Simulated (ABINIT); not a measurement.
# Rhodium: heat capacity C_V against temperature, fitted and tested on a withheld row

The database entry behind the starting cell differs from later determinations by our own check (an axis about 0.2 % short against later determinations), so it need not match the best structure at ambient conditions.

System: Rhodium, 1 Rh in the cell, space group Fm-3m. Cell as run: a = 2.711, b = 2.711, c = 2.711 Å, angles 60.0, 60.0, 60.0°, 1 atoms. From the study “Rhodium (Fm-3m): phonons and their coupling to the electrons”.

Method: DFT PBE, scalar-relativistic, plane waves, PseudoDojo norm-conserving pseudopotentials (ABINIT 10.8.3). Settings shared by all rows: cutoff 40 Ha, 12×12×12 k-mesh, nonlocal form Legendre, Gaussian occupations, smearing width 0.01 Ha, 4×4×4 q-mesh, DOS mesh 20×20×20. The base run prints -1.2 GPa, mostly the error of a finite basis; the relaxation, with a smoothed and higher cutoff, had brought the cell to rest. These are harmonic frequencies at zero temperature: anharmonic shifts and linewidths and thermal expansion are left out.

Harmonic thermodynamic functions per atom, summed over the density of states scaled to three modes an atom; melting is ignored.

Computed values, one withheld:

```csv
temperature (K),heat capacity C_V (J/mol-atom/K)
0,0.00
50,5.52
100,15.63
200,22.00
300,23.57
400,24.16
500,24.44
600,24.59
700,24.68
800,24.74
900,24.79
1000,?
```

**Question.** Choose a law, fit it, and give the withheld heat capacity C_V (temperature = 1000 K).

**Law.** At high temperature the harmonic heat capacity approaches 3R as C_V = 3R (1 − Θ²/20T² + b/T⁴), a parabola in 1/T², with Θ the second-moment Debye temperature. Only rows above 0.85 × 3R are used. In symbols, C_V = c0 + c1 w + c2 w², w = 10⁴/T², with heat capacity C_V in J/mol-atom/K.

**Fit.** Least squares on 8 rows gives c0 = 24.9428, c1 = -12.8022 and c2 = 4.1218.

```csv
temperature (K),w,computed,fit,computed − fit
200,0.25,22.00,22.000,0.000
300,0.11111,23.57,23.571,-0.001
400,0.0625,24.16,24.159,0.001
500,0.04,24.44,24.437,0.003
600,0.027778,24.59,24.590,0.000
700,0.020408,24.68,24.683,-0.003
800,0.015625,24.74,24.744,-0.004
900,0.012346,24.79,24.785,0.005
```

The intercept, 24.94, stands against 3R = 24.94 J/(mol K). From the linear term, Θ = √(−20 × 10⁴ c1 / c0) = 320 K.

**Prediction.** At temperature = 1000 K, w = 0.01, so the law predicts 24.815 J/mol-atom/K. The computed value is 24.82 J/mol-atom/K, within one unit of its last digit of the prediction. The row lies beyond the fitted rows, so this is an extrapolation. The miss is of the size of the rounding of the printed values.

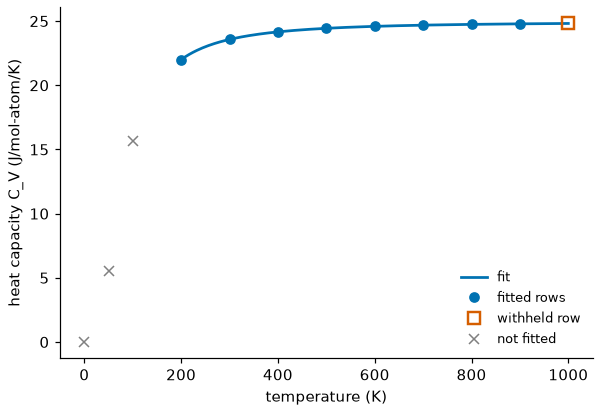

The rows, the fitted law and the withheld row.

Measured cost of this study's runs, whether or not they are used above (ABINIT, PBE, Rh, 1 atom, k-mesh 12×12×12, cutoff 40 Ha), on shared hosts:

| run | q-mesh | hardware | wall time |
| --- | --- | --- | --- |
| single point | – | 4 MPI ranks of Arm Neoverse V1 | 13 s |
| phonons by linear response | 4×4×4 | 4 MPI ranks of Arm Neoverse V1 | 59 min |
| phonon density of states | 4×4×4 | 1 thread of Arm Neoverse V1 | 0.68 s |

Each time is that of one step. Some steps read the files of earlier runs, which need not all be listed here.

[Host names and launcher messages were left out of these logs when they were recorded.]

[Logs are printed without paths, hosts, clocks, repeated set-up lines and the standing remarks that a program may print on its own settings, such as how far it seeks lower states.]

[Hosts, paths, dates, database ids (printed as entryN), source tags and the programs' standing remarks are cut or masked in the printed files.]
